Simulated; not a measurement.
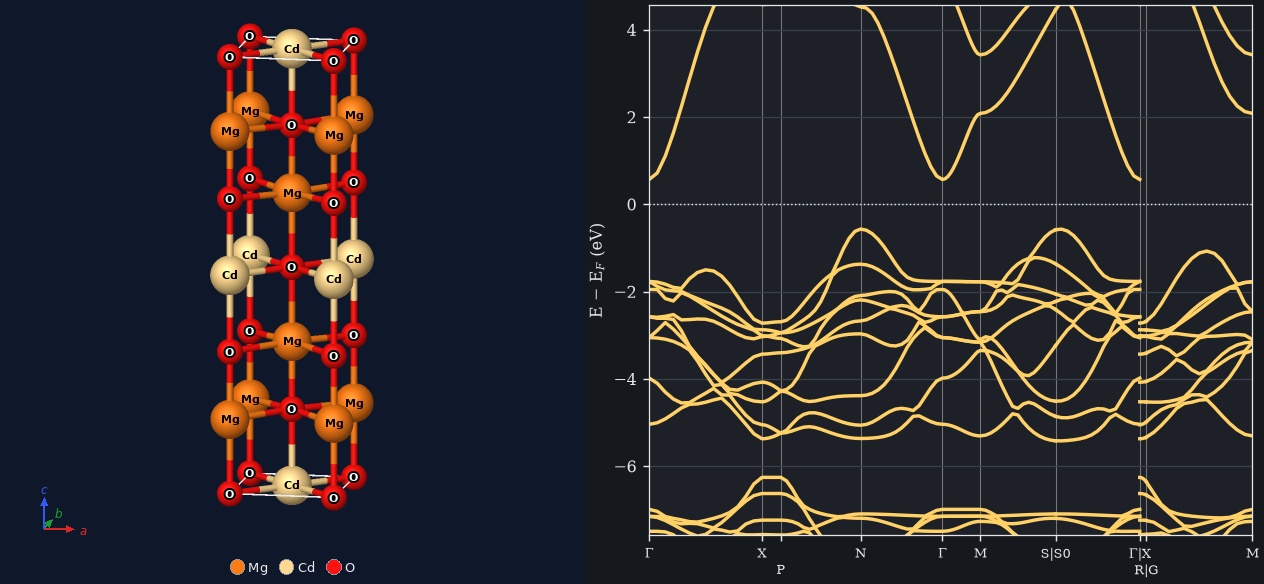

Band structure, beside the structure. Energies are counted from the Fermi level.

This input was run:

```
crystal:
  lattice:
    - [-1.587958346, 1.587958346, 6.6787610171]
    - [1.587958346, -1.587958346, 6.6787610171]
    - [1.587958346, 1.587958346, -6.6787610171]
  atoms:
    - { symbol: Mg, position: [0.8297654571, 0.8297654571, 0.0] }
    - { symbol: Mg, position: [0.1702345429, 0.1702345429, 0.0] }
    - { symbol: Cd, position: [0.5, 0.5, 0.0] }
    - { symbol: O, position: [0.0, 0.0, 0.0] }
    - { symbol: O, position: [0.6749179639, 0.6749179639, 0.0] }
    - { symbol: O, position: [0.3250820361, 0.3250820361, 0.0] }
basis:
  ecutwfc: 420
kpoints:
  mp_grid: { grid: [12, 12, 12] }
  band_path:
    path:
      - [[0.0, 0.0, 0.0], [0.0, 0.0, 0.5], [0.25, 0.25, 0.25], [0.0, 0.5, 0.0], [0.0, 0.0, 0.0], [0.5, 0.5, -0.5], [0.26413274, 0.73586726, -0.26413274]]
      - [[-0.26413274, 0.26413274, 0.26413274], [0.0, 0.0, 0.0]]
      - [[0.0, 0.0, 0.5], [-0.02826548, 0.02826548, 0.5]]
      - [[0.5, 0.5, -0.02826548], [0.5, 0.5, -0.5]]
    npoints: 14
hamiltonian:
  xc: pbe
scf:
  occupations: { method: gaussian, width: 0.02 }
  n_extra_bands: 15
output:
  forces: true
  stress: true
  eigenvalues: true
  populations: true
  dos: { projected: true, de: 0.02, nscf_kmesh: { grid: [18, 18, 18] } }
  bader: true
  write_density: true
  write_potential: true
  elf: true
  volumetric_format: npy
```

Run as:
```bash
dft run input.yaml --threads 1 --pin off --max-ram 2560MiB --backend cpu --events-out ev --progress --plain --runs-dir out
```

Is there a gap? Give its size, its kind and where the band edges lie.

A semiconductor. The gap along this path is 1.13 eV and indirect, from the valence-band top at N to the conduction-band bottom at Γ; the smallest direct gap is 2.33 eV, at Γ.

How many bands meet at the valence-band top?

The top valence level at N is a single band, not degenerate (spin aside).

The structure is an invented one, so it need not be a known or stable phase.

Run time: the PBE single point behind this (6 atoms in its input) needed 3.8 min of wall time on one thread of Arm Neoverse N1, with a peak memory of 0.96 GiB. The host was shared, so the time is rough. The program was a development build.
